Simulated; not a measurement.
# K (Im-3m, 1 atom in the cell): heat capacity C_V against temperature, fitted and tested on a withheld row

The database entry behind the starting cell lists a temperature near 5 K, so it need not match the best structure at ambient conditions.

System: K (Im-3m, 1 atom in the cell), 1 K in the cell. Cell as run: a = 4.574, b = 4.574, c = 4.574 Å, angles 109.5, 109.5, 109.5°, 1 atoms. From the study “K (Im-3m, 1 atom in the cell): from the cell to its phonons”.

Method: DFT PBE, scalar-relativistic, plane waves, PAW. Settings shared by all rows: cutoff 420 eV, 12×12×12 k-mesh, 4×4×4 q-mesh, Methfessel-Paxton occupations, smearing width 0.15 eV. These are harmonic frequencies at zero temperature: anharmonic shifts, linewidths and thermal expansion are left out.

Harmonic thermodynamic functions per atom, from the density of states. Interpolated from a 4×4×4 q mesh.

Computed values, one withheld:

| temperature (K) | heat capacity C_V (J/mol-atom/K) |
| --- | --- |
| 0 | 0.00 |
| 50 | 20.76 |
| 100 | 23.77 |
| 200 | ? |
| 300 | 24.81 |
| 400 | 24.86 |
| 500 | 24.89 |
| 600 | 24.91 |
| 700 | 24.92 |
| 800 | 24.92 |
| 900 | 24.92 |
| 1000 | 24.93 |

Choose a law, fit it, and give the withheld heat capacity C_V (temperature = 200 K).

**Law.** At high temperature the harmonic heat capacity approaches 3R as C_V = 3R (1 − Θ²/20T² + b/T⁴), a parabola in 1/T², with Θ the second-moment Debye temperature. Only rows above 0.85 × 3R are used. In symbols, C_V = c0 + c1 w + c2 w², w = 10⁴/T², with heat capacity C_V in J/mol-atom/K.

**Fit.** Least squares on 9 rows gives c0 = 24.9396, c1 = -1.1906 and c2 = 0.021082.

| temperature (K) | w | computed | fit | computed − fit |
| --- | --- | --- | --- | --- |
| 100 | 1 | 23.77 | 23.770 | 0.000 |
| 300 | 0.11111 | 24.81 | 24.808 | 0.002 |
| 400 | 0.0625 | 24.86 | 24.865 | -0.005 |
| 500 | 0.04 | 24.89 | 24.892 | -0.002 |
| 600 | 0.027778 | 24.91 | 24.907 | 0.003 |
| 700 | 0.020408 | 24.92 | 24.915 | 0.005 |
| 800 | 0.015625 | 24.92 | 24.921 | -0.001 |
| 900 | 0.012346 | 24.92 | 24.925 | -0.005 |
| 1000 | 0.01 | 24.93 | 24.928 | 0.002 |

The intercept, 24.94, stands against 3R = 24.94 J/(mol K). From the linear term, Θ = √(−20 × 10⁴ c1 / c0) = 97.7 K.

**Prediction.** At temperature = 200 K, w = 0.25, so the law predicts 24.643 J/mol-atom/K. The computed value is 24.64 J/mol-atom/K, within one unit of its last digit of the prediction. The row lies between fitted rows, so this is an interpolation. The miss is of the size of the rounding of the printed values.

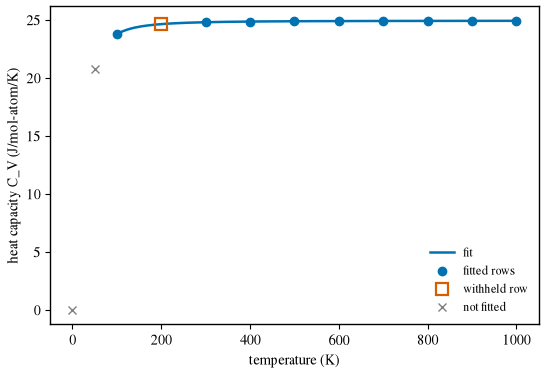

The rows, the fitted law and the withheld row.

Run time: 78 s on 4 threads of Arm Neoverse V2, shared host (DFPT phonons, PBE, K, 1 atom, k-mesh 12×12×12, cutoff 420 eV, q-mesh 4×4×4).

[Hosts, paths, dates, database ids (printed as entryN), source tags and the programs' standing remarks are cut or masked in the printed files.]
